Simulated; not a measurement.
**MnHg: density, localisation and related maps**

```yaml
crystal:
  lattice:
    - [0.00000, 3.31500, 3.31500]
    - [3.31500, 0.00000, 0.00000]
    - [0.00000, 3.31500, -3.31500]
  atoms:
    - { symbol: Mn, position: [0.50000, 0.50000, 0.00000] }
    - { symbol: Mn, position: [0.00000, 0.50000, 0.50000] }
    - { symbol: Hg, position: [0.00000, 0.00000, 0.00000] }
    - { symbol: Hg, position: [0.50000, 0.00000, 0.50000] }
```

Space group Pm-3m; spin-polarised.

The calculation used an electronic-structure code, DFT, PBE, PAW with the program's default frozen-core files, scalar-relativistic.

The density is the valence pseudo-density of a PAW calculation; it isn't the true density close to the nuclei.

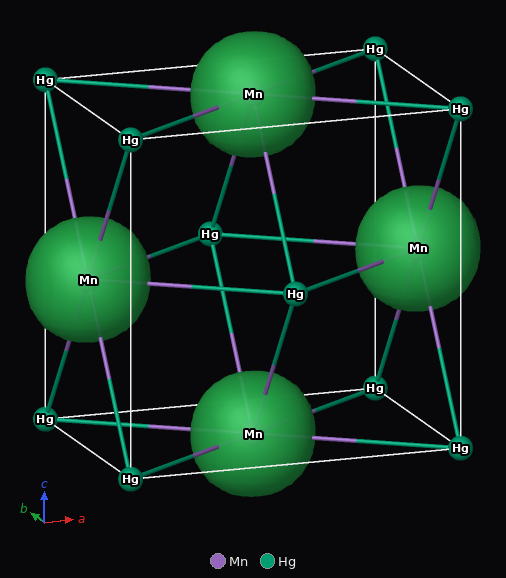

Figure 1. Isosurface of the magnetisation density (up minus down) at +0.3 e/Å³ (green), seen slightly off an axis. Sticks mark near contacts.

**Describe the spin distribution.**

The spin density sits on Mn: +3.9 μB (×2) in one cell of 4 atoms: parallel moments (a ferromagnetic arrangement) in this solution. The cell of the calculation (4 atoms) carries 7.8 μB of net spin moment.

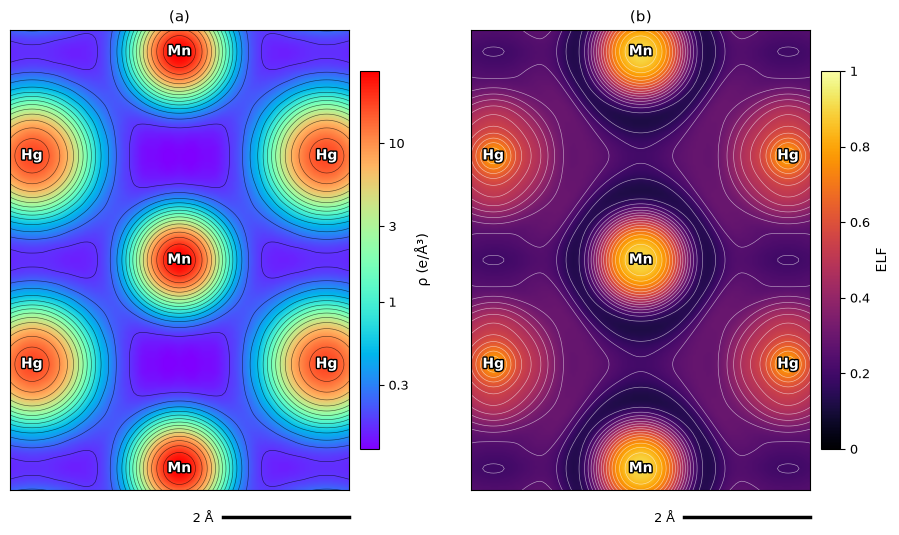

Figure 2. (a) valence charge density (pseudo); (b) electron localisation function on the (001) plane of the calculation cell.

**Interpret the plot.**

- The section cuts through Mn and Hg sites.
- Mn–Hg (2.87 Å): ρ is about 0.24 e/Å³ halfway; the ELF is about 0.30 at the midpoint; no shared electron pair shows on this line.
- Between the atoms the lowest density in this plane is 0.12 e/Å³.
- The features right at Mn and Hg lie inside the PAW spheres, where the map follows smoothed inner orbitals and isn't to be read closely.

**Does the calculation make it a metal, or give it a gap?**

It is gapless in this calculation (a metal or semimetal).

Time and hardware: the run behind this (4 atoms in its input) needed 16 s of wall time on 2 threads of Arm Neoverse V1, with a peak memory of 0.51 GiB. The command was `dft run input.yaml --threads 2 --pin off --max-ram 6144MiB --backend cpu --events-out ev --progress --plain --runs-dir out`. The host was shared, and the program was a development build.
